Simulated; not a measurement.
# C2H2ClFO: a few dozen steps of dynamics

Aim: follow C2H2ClFO for 50 steps with a Nosé-Hoover thermostat (300 K) and see how far bonds stretch and how energy moves between motion and potential.

Method: BLYP/def2-SVP with D4 dispersion; program: unnamed code, Gaussian basis.

**1. The relaxed structure**

The geometry comes from an earlier relaxation with PBE0-D4 in a triple-zeta def2 set; it is a stationary point, not always the lowest conformer.

SMILES `FC1(Cl)CO1`, 7 atoms, charge 0, spin multiplicity 1.

Atoms are counted from 1 here; the program's logs count them from 0.

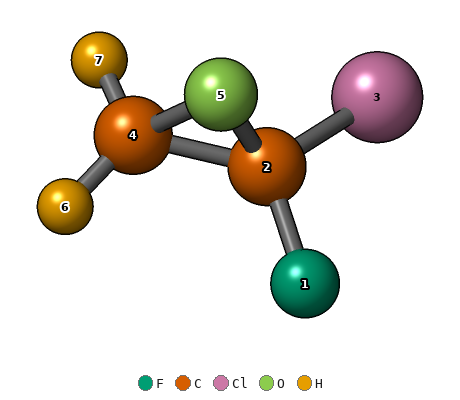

The geometry (fluorine teal, carbon orange, chlorine pink, oxygen green, hydrogen amber); atoms are numbered from 1 in the order of the file.

Coordinates:

```xyz
7
charge 0, multiplicity 1
F     0.11060   -1.08923    1.39432
C     0.12139   -0.61143    0.14468
Cl   -0.29418   -1.87821   -0.98099
C    -0.15941    0.78482   -0.10800
O     1.16725    0.19292   -0.16791
H    -0.31714    1.44534    0.73873
H    -0.56720    1.08779   -1.06633
```

**2. The run**

Input file in.yaml:

```yaml
crystal:
  periodic: [false, false, false]
  atoms:
    - {symbol: F, position_ang: [0.110598, -1.089235, 1.394322]}
    - {symbol: C, position_ang: [0.121386, -0.611427, 0.144678]}
    - {symbol: Cl, position_ang: [-0.294182, -1.878210, -0.980987]}
    - {symbol: C, position_ang: [-0.159411, 0.784822, -0.108000]}
    - {symbol: O, position_ang: [1.167248, 0.192917, -0.167913]}
    - {symbol: H, position_ang: [-0.317144, 1.445343, 0.738727]}
    - {symbol: H, position_ang: [-0.567197, 1.087792, -1.066327]}
basis:
  gaussian: {orbitals: def2-SVP}
hamiltonian: {xc: {name: BLYP}, dispersion: d4}
md: {timestep: 2 fs, n_steps: 50, ensemble: nvt_nose_hoover, temperature: 300, initial_velocities: maxwell_boltzmann, seed: 494}
```

Launch:

```
dft run in.yaml --threads 2 --pin off --events-out ev --progress --plain --max-ram 4352MiB
```

The log of the run (excerpt; [...] marks lines left out):

```text
Functional definition: BLYP
  name "BLYP"
  cite "Becke, Phys. Rev. A 38, 3098 (1988) doi:10.1103/PhysRevA.38.3098"
  cite "Lee, Yang & Parr, Phys. Rev. B 37, 785 (1988) doi:10.1103/PhysRevB.37.785"
[...]
918 factors; their error is unknown
[...]
mean field -19380.88837910 eV, -712.2345110938 hartree, gradient 1.2e-5 eV, S^2 0.000000; 0 other end points of the search recorded, 0 dependent functions left out
[...]
reference -19380.88861929 eV, -712.2345199208 hartree; 24, 24 occupied and 60, 60 virtual orbitals, 918 factors
md step     0: t =     0.00 fs  T =   300.0 K  F+E_penalty+E_count = -19381.19605779 eV  E_kin = 0.193890 eV  conserved = -19381.00216779 eV  (28 SCF iters)
[...]
md step    12: t =    24.00 fs  T =    96.0 K  F+E_penalty+E_count = -19381.03119090 eV  E_kin = 0.062019 eV  conserved = -19380.97109197 eV  (30 SCF iters, 5 dispersion substeps)
[...]
md step    24: t =    48.00 fs  T =   356.0 K  F+E_penalty+E_count = -19381.22178685 eV  E_kin = 0.230059 eV  conserved = -19381.00141087 eV  (30 SCF iters, 5 dispersion substeps)
[...]
md step    36: t =    72.00 fs  T =   179.1 K  F+E_penalty+E_count = -19381.05232677 eV  E_kin = 0.115780 eV  conserved = -19380.96089342 eV  (31 SCF iters, 5 dispersion substeps)
[...]
md step    48: t =    96.00 fs  T =   206.8 K  F+E_penalty+E_count = -19381.07357522 eV  E_kin = 0.133681 eV  conserved = -19380.98262434 eV  (30 SCF iters, 5 dispersion substeps)
[...]
md step    49: t =    98.00 fs  T =   141.8 K  F+E_penalty+E_count = -19381.01481667 eV  E_kin = 0.091671 eV  conserved = -19380.96753667 eV  (31 SCF iters, 5 dispersion substeps)
[...]
md step    50: t =   100.00 fs  T =   289.0 K  F+E_penalty+E_count = -19381.13528551 eV  E_kin = 0.186752 eV  conserved = -19380.99505534 eV  (28 SCF iters, 5 dispersion substeps)
Total energy: -19381.13552804 eV, -712.2435936501 hartree
Atom 0 at     0.139388    -1.130293     1.483323 Å, force    -0.193536     0.791387    -1.750220 eV/Å
Atom 1 at     0.118200    -0.613301     0.162410 Å, force     0.505060     0.364907     1.221225 eV/Å
Atom 2 at    -0.309164    -1.883529    -1.010214 Å, force     0.038002    -0.186042     0.144680 eV/Å
Atom 3 at    -0.170011     0.806885    -0.174422 Å, force    -0.153945     0.494429     0.579960 eV/Å
Atom 4 at     1.174850     0.232283    -0.155391 Å, force     0.041618    -0.781191     0.045902 eV/Å
Atom 5 at    -0.314426     1.616809     0.604956 Å, force    -0.128837    -0.767427    -0.495560 eV/Å
Atom 6 at    -0.542046     1.011865    -1.200731 Å, force    -0.108361     0.083937     0.254012 eV/Å
Dipole moment:    -0.269612     0.324044    -0.124980 e Å
```

Run time: 60 s. Hardware: 2 threads of Arm Neoverse V1, shared host.

**3. The trajectory**

One row in 4; energies are counted from the first frame:

```
time (fs)  T (K)  potential (meV)  conserved (meV)  C2–Cl3 (Å)
      0.0    300              0.0             0.00       1.745
      8.0    162            123.1            33.54       1.714
     16.0    286             16.6             6.52       1.787
     24.0     96            164.9            31.08       1.880
     32.0    231             49.8             1.60       1.873
     40.0    125            160.0            41.41       1.817
     48.0    356            -25.7             0.76       1.801
     56.0    148            144.7            32.42       1.783
     64.0    302             25.9             8.10       1.741
     72.0    179            143.7            41.27       1.766
     80.0    299             34.0             2.48       1.839
     88.0    112            189.9            31.98       1.855
     96.0    207            122.5            19.54       1.805
```

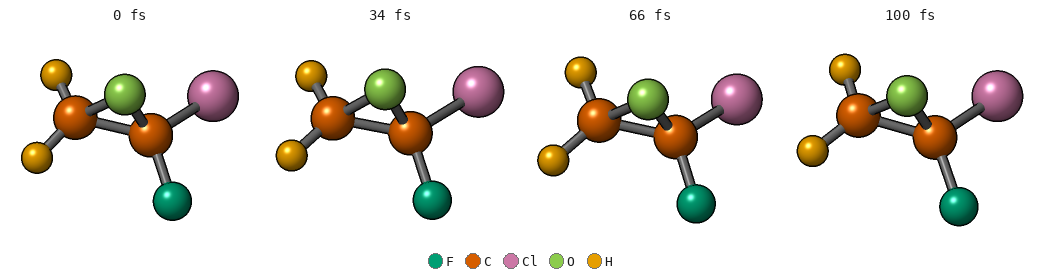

Four frames; sticks are those of the first frame.

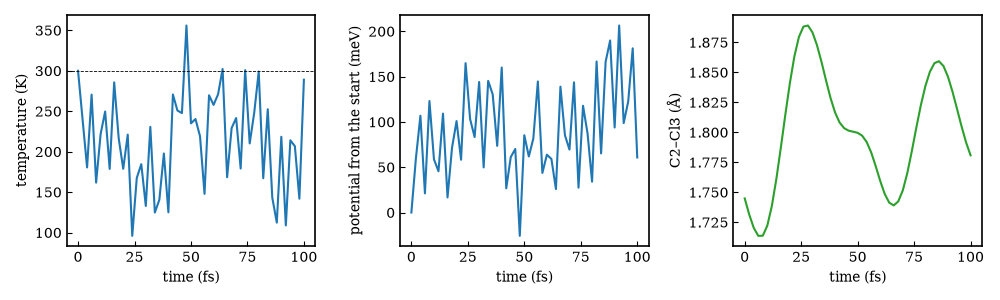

Temperature (the set value dashed), potential energy and the bond that swings most.

Positions (Å) and forces (eV/Å) at 100.0 fs:

```xyz
7

F     0.139   -1.130    1.483   -0.194    0.791   -1.750
C     0.118   -0.613    0.162    0.505    0.365    1.221
Cl   -0.309   -1.884   -1.010    0.038   -0.186    0.145
C    -0.170    0.807   -0.174   -0.154    0.494    0.580
O     1.175    0.232   -0.155    0.042   -0.781    0.046
H    -0.314    1.617    0.605   -0.129   -0.767   -0.496
H    -0.542    1.012   -1.201   -0.108    0.084    0.254
```

**4. Results**

| quantity | value |
| --- | --- |
| length | 50 steps of 2.0 fs |
| temperature, first and last frame | 300, 289 K |
| temperature, second half | mean 218 K, from 109 to 302 K |
| swing of the potential | 232 meV |
| largest change of the conserved energy | 48.29 meV |
| range of C2–Cl3 | 1.714 to 1.889 Å |

**Reading.** From 300 K at the start the temperature swings between 96 and 356 K: with 7 atoms it has no steady value yet; starting near a minimum, about half of the kinetic energy flows into the potential. The conserved energy moves by 48.29 meV, 20.8 % of the potential's swing: the step is long for the fastest motion. C2–Cl3 swings most, by 0.18 Å; no bond breaks. A run of 100 fs gives no averages.
